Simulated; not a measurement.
Run report: CH7BClNSi, molecular dynamics (part 1 of 3)

- system: CH7BClNSi, SMILES C[SiH2]NBCl
- method: RKS BLYP-d3bj/def2-SVP

The geometry comes from this level: PBE0-D4/def2-TZVP.

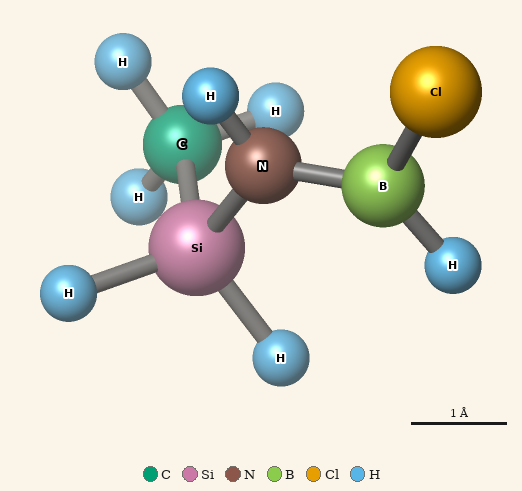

The starting structure (ball-and-stick view, seen at a tilt).

Input
```yaml
crystal:
  periodic: [false, false, false]
  atoms:
    - {symbol: C, position_ang: [-0.417996, -0.767454, -1.730501]}
    - {symbol: Si, position_ang: [0.513518, -0.750572, -0.118104]}
    - {symbol: N, position_ang: [-0.263375, 0.285216, 1.061219]}
    - {symbol: B, position_ang: [0.222318, 1.497647, 1.544189]}
    - {symbol: Cl, position_ang: [-0.711390, 2.426082, 2.727148]}
    - {symbol: H, position_ang: [-1.442647, -1.120847, -1.590230]}
    - {symbol: H, position_ang: [0.070437, -1.433581, -2.446733]}
    - {symbol: H, position_ang: [-0.459080, 0.233357, -2.166233]}
    - {symbol: H, position_ang: [0.568497, -2.129814, 0.437537]}
    - {symbol: H, position_ang: [1.888419, -0.224606, -0.294015]}
    - {symbol: H, position_ang: [-1.157505, -0.015522, 1.428210]}
    - {symbol: H, position_ang: [1.265705, 1.944894, 1.181611]}
basis:
  gaussian: {orbitals: def2-SVP}
hamiltonian: {xc: {name: BLYP}, dispersion: d3bj}
md: {timestep: 0.5 fs, n_steps: 50, ensemble: nve, temperature: 1500, initial_velocities: maxwell_boltzmann, seed: 695}
```

Machine: 4 threads of Arm Neoverse V1, 23 GiB of memory available, shared host.

Launch command:
```bash
dft run in.yaml --threads 4 --pin off --events-out ev --progress --plain --max-ram 10444MiB
```

Output
```
Functional definition: BLYP
  name "BLYP"
  cite "Becke, Phys. Rev. A 38, 3098 (1988) doi:10.1103/PhysRevA.38.3098"
  cite "Lee, Yang & Parr, Phys. Rev. B 37, 785 (1988) doi:10.1103/PhysRevB.37.785"
  parameter beta = 0.0042
  parameter a = 0.04918
  parameter b = 0.132
  parameter c = 0.2533
  parameter d = 0.349
  exchange = b88_x(beta = beta)
  correlation = lyp_c(a = a, b = b, c = c, d = d)
1281 factors; their error is unknown
mean field evaluation 1: about -23694.9543 eV, gradient 8.1e1 eV
mean field evaluation 2: about -23657.3274 eV, gradient 1.4e2 eV
mean field evaluation 4: about -23709.4784 eV, gradient 1.2e1 eV
mean field evaluation 8: about -23709.8242 eV, gradient 2.1e-1 eV
mean field evaluation 16: about -23709.7530 eV, gradient 1.9e-4 eV
mean field -23709.75304877 eV, -871.3173534944 hartree, gradient 5.9e-5 eV, S^2 0.000000; 0 other end points of the search recorded, 0 dependent functions left out
the calculation of the forces begins
reference -23709.75342085 eV, -871.3173671681 hartree; 28, 28 occupied and 85, 85 virtual orbitals, 1281 factors
md step     0: t =     0.00 fs  T =  1500.0 K  F+E_penalty+E_count = -23710.32985633 eV  E_kin = 1.938900 eV  conserved = -23708.39095635 eV  (27 SCF iters)
these checks for a lower state are left out or cut short: starts, cluster_reference, orbital_swaps, neighbouring_geometries, increment
1281 factors; their error is unknown
mean field -23709.68771574 eV, -871.3149525499 hartree, gradient 8.3e-6 eV, S^2 0.000000; 0 other end points of the search recorded, 0 dependent functions left out
the calculation of the forces begins
reference -23709.68808719 eV, -871.3149662006 hartree; 28, 28 occupied and 85, 85 virtual orbitals, 1281 factors
md step     1: t =     0.50 fs  T =  1450.1 K  F+E_penalty+E_count = -23710.26472594 eV  E_kin = 1.874412 eV  conserved = -23708.39031396 eV  (29 SCF iters, 3 dispersion substeps)
[... from here on the SCF iterations and repeated set-up lines of each step are left out, up to the last step ...]
md step     2: t =     1.00 fs  T =  1354.9 K  F+E_penalty+E_count = -23710.13937140 eV  E_kin = 1.751384 eV  conserved = -23708.38798776 eV  (31 SCF iters, 3 dispersion substeps)
md step     3: t =     1.50 fs  T =  1243.5 K  F+E_penalty+E_count = -23709.99204799 eV  E_kin = 1.607347 eV  conserved = -23708.38470136 eV  (31 SCF iters, 3 dispersion substeps)
md step     4: t =     2.00 fs  T =  1153.8 K  F+E_penalty+E_count = -23709.87378193 eV  E_kin = 1.491423 eV  conserved = -23708.38235869 eV  (30 SCF iters, 3 dispersion substeps)
md step     5: t =     2.50 fs  T =  1112.1 K  F+E_penalty+E_count = -23709.82011575 eV  E_kin = 1.437529 eV  conserved = -23708.38258647 eV  (30 SCF iters, 3 dispersion substeps)
md step     6: t =     3.00 fs  T =  1116.3 K  F+E_penalty+E_count = -23709.82797048 eV  E_kin = 1.442976 eV  conserved = -23708.38499421 eV  (30 SCF iters, 3 dispersion substeps)
md step     7: t =     3.50 fs  T =  1139.8 K  F+E_penalty+E_count = -23709.86102074 eV  E_kin = 1.473361 eV  conserved = -23708.38765943 eV  (30 SCF iters, 3 dispersion substeps)
md step     8: t =     4.00 fs  T =  1151.2 K  F+E_penalty+E_count = -23709.87716487 eV  E_kin = 1.488065 eV  conserved = -23708.38910021 eV  (31 SCF iters, 3 dispersion substeps)
md step     9: t =     4.50 fs  T =  1131.1 K  F+E_penalty+E_count = -23709.85114886 eV  E_kin = 1.462025 eV  conserved = -23708.38912436 eV  (30 SCF iters, 3 dispersion substeps)
md step    10: t =     5.00 fs  T =  1076.0 K  F+E_penalty+E_count = -23709.77910626 eV  E_kin = 1.390828 eV  conserved = -23708.38827820 eV  (31 SCF iters, 3 dispersion substeps)
md step    11: t =     5.50 fs  T =   993.6 K  F+E_penalty+E_count = -23709.67146134 eV  E_kin = 1.284320 eV  conserved = -23708.38714176 eV  (31 SCF iters, 3 dispersion substeps)
md step    12: t =     6.00 fs  T =   896.1 K  F+E_penalty+E_count = -23709.54432056 eV  E_kin = 1.158266 eV  conserved = -23708.38605455 eV  (31 SCF iters, 3 dispersion substeps)
md step    13: t =     6.50 fs  T =   795.9 K  F+E_penalty+E_count = -23709.41396881 eV  E_kin = 1.028829 eV  conserved = -23708.38513944 eV  (31 SCF iters, 3 dispersion substeps)
md step    14: t =     7.00 fs  T =   704.1 K  F+E_penalty+E_count = -23709.29457379 eV  E_kin = 0.910172 eV  conserved = -23708.38440170 eV  (31 SCF iters, 3 dispersion substeps)
md step    15: t =     7.50 fs  T =   629.7 K  F+E_penalty+E_count = -23709.19774756 eV  E_kin = 0.813923 eV  conserved = -23708.38382465 eV  (31 SCF iters, 3 dispersion substeps)
md step    16: t =     8.00 fs  T =   579.6 K  F+E_penalty+E_count = -23709.13258468 eV  E_kin = 0.749154 eV  conserved = -23708.38343071 eV  (31 SCF iters, 3 dispersion substeps)
md step    17: t =     8.50 fs  T =   558.5 K  F+E_penalty+E_count = -23709.10520056 eV  E_kin = 0.721894 eV  conserved = -23708.38330637 eV  (29 SCF iters, 3 dispersion substeps)
md step    18: t =     9.00 fs  T =   567.7 K  F+E_penalty+E_count = -23709.11737175 eV  E_kin = 0.733793 eV  conserved = -23708.38357910 eV  (31 SCF iters, 3 dispersion substeps)
md step    19: t =     9.50 fs  T =   603.7 K  F+E_penalty+E_count = -23709.16465299 eV  E_kin = 0.780304 eV  conserved = -23708.38434931 eV  (31 SCF iters, 3 dispersion substeps)
md step    20: t =    10.00 fs  T =   657.1 K  F+E_penalty+E_count = -23709.23501849 eV  E_kin = 0.849409 eV  conserved = -23708.38560962 eV  (30 SCF iters, 3 dispersion substeps)
md step    21: t =    10.50 fs  T =   713.4 K  F+E_penalty+E_count = -23709.30928971 eV  E_kin = 0.922118 eV  conserved = -23708.38717186 eV  (31 SCF iters, 3 dispersion substeps)
md step    22: t =    11.00 fs  T =   755.0 K  F+E_penalty+E_count = -23709.36445694 eV  E_kin = 0.975853 eV  conserved = -23708.38860428 eV  (31 SCF iters, 3 dispersion substeps)
md step    23: t =    11.50 fs  T =   767.0 K  F+E_penalty+E_count = -23709.38068132 eV  E_kin = 0.991453 eV  conserved = -23708.38922823 eV  (31 SCF iters, 3 dispersion substeps)
md step    24: t =    12.00 fs  T =   745.2 K  F+E_penalty+E_count = -23709.35158249 eV  E_kin = 0.963223 eV  conserved = -23708.38835907 eV  (31 SCF iters, 3 dispersion substeps)
md step    25: t =    12.50 fs  T =   702.2 K  F+E_penalty+E_count = -23709.29363415 eV  E_kin = 0.907666 eV  conserved = -23708.38596825 eV  (30 SCF iters, 3 dispersion substeps)
md step    26: t =    13.00 fs  T =   666.6 K  F+E_penalty+E_count = -23709.24497049 eV  E_kin = 0.861638 eV  conserved = -23708.38333229 eV  (30 SCF iters, 3 dispersion substeps)
md step    27: t =    13.50 fs  T =   667.8 K  F+E_penalty+E_count = -23709.24561736 eV  E_kin = 0.863186 eV  conserved = -23708.38243111 eV  (31 SCF iters, 3 dispersion substeps)
md step    28: t =    14.00 fs  T =   715.7 K  F+E_penalty+E_count = -23709.30907327 eV  E_kin = 0.925058 eV  conserved = -23708.38401563 eV  (31 SCF iters, 3 dispersion substeps)
md step    29: t =    14.50 fs  T =   793.0 K  F+E_penalty+E_count = -23709.41177296 eV  E_kin = 1.024984 eV  conserved = -23708.38678865 eV  (30 SCF iters, 3 dispersion substeps)
md step    30: t =    15.00 fs  T =   868.3 K  F+E_penalty+E_count = -23709.51124157 eV  E_kin = 1.122317 eV  conserved = -23708.38892458 eV  (30 SCF iters, 3 dispersion substeps)
md step    31: t =    15.50 fs  T =   915.3 K  F+E_penalty+E_count = -23709.57276131 eV  E_kin = 1.183125 eV  conserved = -23708.38963669 eV  (31 SCF iters, 3 dispersion substeps)
md step    32: t =    16.00 fs  T =   923.1 K  F+E_penalty+E_count = -23709.58233726 eV  E_kin = 1.193165 eV  conserved = -23708.38917209 eV  (31 SCF iters, 3 dispersion substeps)
md step    33: t =    16.50 fs  T =   894.6 K  F+E_penalty+E_count = -23709.54439378 eV  E_kin = 1.156300 eV  conserved = -23708.38809423 eV  (31 SCF iters, 3 dispersion substeps)
md step    34: t =    17.00 fs  T =   840.9 K  F+E_penalty+E_count = -23709.47381251 eV  E_kin = 1.086970 eV  conserved = -23708.38684233 eV  (31 SCF iters, 3 dispersion substeps)
md step    35: t =    17.50 fs  T =   776.3 K  F+E_penalty+E_count = -23709.38908435 eV  E_kin = 1.003413 eV  conserved = -23708.38567092 eV  (31 SCF iters, 3 dispersion substeps)
md step    36: t =    18.00 fs  T =   714.3 K  F+E_penalty+E_count = -23709.30802967 eV  E_kin = 0.923313 eV  conserved = -23708.38471666 eV  (29 SCF iters, 3 dispersion substeps)
md step    37: t =    18.50 fs  T =   666.3 K  F+E_penalty+E_count = -23709.24535749 eV  E_kin = 0.861301 eV  conserved = -23708.38405622 eV  (30 SCF iters, 3 dispersion substeps)
md step    38: t =    19.00 fs  T =   640.2 K  F+E_penalty+E_count = -23709.21127787 eV  E_kin = 0.827547 eV  conserved = -23708.38373088 eV  (31 SCF iters, 3 dispersion substeps)
md step    39: t =    19.50 fs  T =   639.8 K  F+E_penalty+E_count = -23709.21075946 eV  E_kin = 0.827000 eV  conserved = -23708.38375933 eV  (32 SCF iters, 3 dispersion substeps)
md step    40: t =    20.00 fs  T =   664.6 K  F+E_penalty+E_count = -23709.24321280 eV  E_kin = 0.859074 eV  conserved = -23708.38413927 eV  (32 SCF iters, 3 dispersion substeps)
md step    41: t =    20.50 fs  T =   709.9 K  F+E_penalty+E_count = -23709.30252152 eV  E_kin = 0.917676 eV  conserved = -23708.38484514 eV  (31 SCF iters, 3 dispersion substeps)
md step    42: t =    21.00 fs  T =   767.2 K  F+E_penalty+E_count = -23709.37747605 eV  E_kin = 0.991651 eV  conserved = -23708.38582471 eV  (31 SCF iters, 3 dispersion substeps)
md step    43: t =    21.50 fs  T =   824.5 K  F+E_penalty+E_count = -23709.45272023 eV  E_kin = 1.065728 eV  conserved = -23708.38699225 eV  (31 SCF iters, 3 dispersion substeps)
md step    44: t =    22.00 fs  T =   868.1 K  F+E_penalty+E_count = -23709.51035916 eV  E_kin = 1.122159 eV  conserved = -23708.38819974 eV  (31 SCF iters, 3 dispersion substeps)
md step    45: t =    22.50 fs  T =   884.6 K  F+E_penalty+E_count = -23709.53266012 eV  E_kin = 1.143498 eV  conserved = -23708.38916242 eV  (31 SCF iters, 3 dispersion substeps)
md step    46: t =    23.00 fs  T =   864.4 K  F+E_penalty+E_count = -23709.50678209 eV  E_kin = 1.117380 eV  conserved = -23708.38940173 eV  (31 SCF iters, 3 dispersion substeps)
md step    47: t =    23.50 fs  T =   807.4 K  F+E_penalty+E_count = -23709.43206385 eV  E_kin = 1.043683 eV  conserved = -23708.38838078 eV  (31 SCF iters, 3 dispersion substeps)
md step    48: t =    24.00 fs  T =   728.2 K  F+E_penalty+E_count = -23709.32732854 eV  E_kin = 0.941290 eV  conserved = -23708.38603873 eV  (31 SCF iters, 3 dispersion substeps)
md step    49: t =    24.50 fs  T =   655.2 K  F+E_penalty+E_count = -23709.23029805 eV  E_kin = 0.846879 eV  conserved = -23708.38341863 eV  (30 SCF iters, 3 dispersion substeps)
these checks for a lower state are left out or cut short: starts, cluster_reference, orbital_swaps, neighbouring_geometries, increment
1281 factors; their error is unknown
mean field -23708.60473557 eV, -871.2751537626 hartree, gradient 1.2e-5 eV, S^2 0.000000; 0 other end points of the search recorded, 0 dependent functions left out
the calculation of the forces begins
reference -23708.60511034 eV, -871.2751675354 hartree; 28, 28 occupied and 85, 85 virtual orbitals, 1281 factors
1281 factors; their error is unknown
mean field evaluation 416: about -23708.6783 eV, gradient 2.8e-1 eV
mean field -23708.60473557 eV, -871.2751537626 hartree, gradient 1.3e-5 eV, S^2 0.000000; 1 other end points of the search recorded, 0 dependent functions left out
the calculation of the forces begins
reference -23708.60511034 eV, -871.2751675354 hartree; 28, 28 occupied and 85, 85 virtual orbitals, 1281 factors
md step    50: t =    25.00 fs  T =   618.1 K  F+E_penalty+E_count = -23709.18121777 eV  E_kin = 0.798933 eV  conserved = -23708.38228450 eV  (30 SCF iters, 3 dispersion substeps)
```

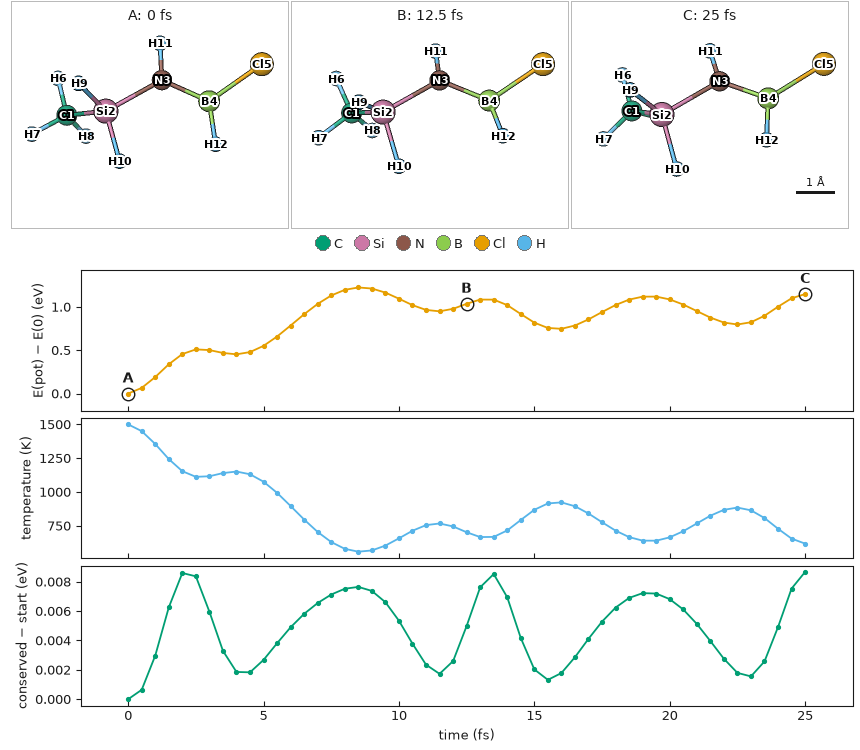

Frames of the molecular dynamics (ball-and-stick, seen at a tilt) above the curves, on which the letters mark them. The trajectory kept here has 51 frames over 25 fs. The temperature starts at 1500 K, ranges from 558 to 1500 K and averages 762 K over the second half. The potential energy ends 1.149 eV above its first value. The conserved quantity stays within 0.0087 eV. After an unweighted best fit of the last frame on the first, the root-mean-square displacement is 0.38 Å, and H8 has moved furthest (0.66 Å).

```
Total energy: -23709.18159255 eV, -871.2963528656 hartree
Atom 0 at    -0.573669    -0.653121    -1.642443 Å, force     1.527192    -3.878086    -1.289547 eV/Å
Atom 1 at     0.660438    -0.877961    -0.137151 Å, force    -1.175391     0.060702    -0.530449 eV/Å
Atom 2 at    -0.287700     0.280515     0.974260 Å, force    -0.457981    -1.414976    -0.473780 eV/Å
Atom 3 at     0.257860     1.371994     1.664663 Å, force    -0.795862     0.274729    -0.175914 eV/Å
Atom 4 at    -0.764306     2.516821     2.718736 Å, force     0.863415    -0.848476    -0.784711 eV/Å
Atom 5 at    -1.595219    -0.996101    -1.541036 Å, force    -0.701674    -0.808755     0.280820 eV/Å
Atom 6 at    -0.276279    -0.783202    -2.740400 Å, force     0.063232    -0.221292     1.171743 eV/Å
Atom 7 at    -0.651805     0.331130    -1.485857 Å, force    -0.383692     4.860609     0.290017 eV/Å
Atom 8 at     0.864357    -2.393184     0.392085 Å, force    -0.075533     1.607514    -0.327959 eV/Å
Atom 9 at     1.887606    -0.096508    -0.585819 Å, force    -0.087041    -0.569897     0.451436 eV/Å
Atom 10 at    -1.316038     0.086773     0.882639 Å, force     0.767854     0.274942     0.597721 eV/Å
Atom 11 at     1.400493     1.513625     1.322169 Å, force     0.455480     0.662985     0.790623 eV/Å
Dipole moment:    -0.075743    -0.428133    -0.374228 e Å
```

Trajectory as extended XYZ (Å, eV, eV/Å), 38 of the 51 frames kept, from step=0 to step=50
```
12
Properties=species:S:1:pos:R:3:forces:R:3 step=0 time_fs=0.0 energy=-23710.32986 temperature=1500.0
C    -0.4180   -0.7675   -1.7305    0.0482  -0.0008   0.0736
Si    0.5135   -0.7506   -0.1181    0.3947  -0.3200  -0.1360
N    -0.2634    0.2852    1.0612    0.0677   0.0758   0.0152
B     0.2223    1.4976    1.5442    0.0804   0.2184   0.0860
Cl   -0.7114    2.4261    2.7271   -0.2663   0.2880   0.3513
H    -1.4426   -1.1208   -1.5902   -0.5151  -0.1752   0.0573
H     0.0704   -1.4336   -2.4467    0.2319  -0.3308  -0.3660
H    -0.4591    0.2334   -2.1662   -0.0276   0.4967  -0.2224
H     0.5685   -2.1298    0.4375    0.0077  -0.2471   0.0834
H     1.8884   -0.2246   -0.2940    0.2166   0.0625  -0.0462
H    -1.1575   -0.0155    1.4282   -0.5939  -0.1986   0.2422
H     1.2657    1.9449    1.1816    0.3556   0.1311  -0.1385
12
Properties=species:S:1:pos:R:3:forces:R:3 step=1 time_fs=0.5 energy=-23710.26473 temperature=1450.1
C    -0.4253   -0.7572   -1.7291    0.6133  -1.4788   0.3509
Si    0.5163   -0.7563   -0.1172    0.2867   0.0956  -0.3057
N    -0.2629    0.2837    1.0591    0.0753   0.0614  -0.0296
B     0.2196    1.4965    1.5407   -0.1875   0.1468   0.3710
Cl   -0.7114    2.4277    2.7271   -0.3374   0.2676   0.3280
H    -1.4389   -1.1210   -1.5907   -0.7379  -0.2671   0.0650
H     0.0842   -1.4306   -2.4456   -0.0122  -0.0714  -0.0963
H    -0.4628    0.2101   -2.1544   -0.0754   1.7106  -0.7175
H     0.6097   -2.1128    0.4353   -0.0414  -0.5984   0.1966
H     1.8823   -0.2249   -0.3000    0.3120   0.1307  -0.0658
H    -1.1686   -0.0030    1.4078   -0.6010  -0.2014   0.2489
H     1.2580    1.9503    1.2260    0.7057   0.2044  -0.3453
```

Run time: the run behind this (12 atoms in its input) took 61 s on 4 threads of Arm Neoverse V1. The machine was shared with other jobs. The program was a development build.
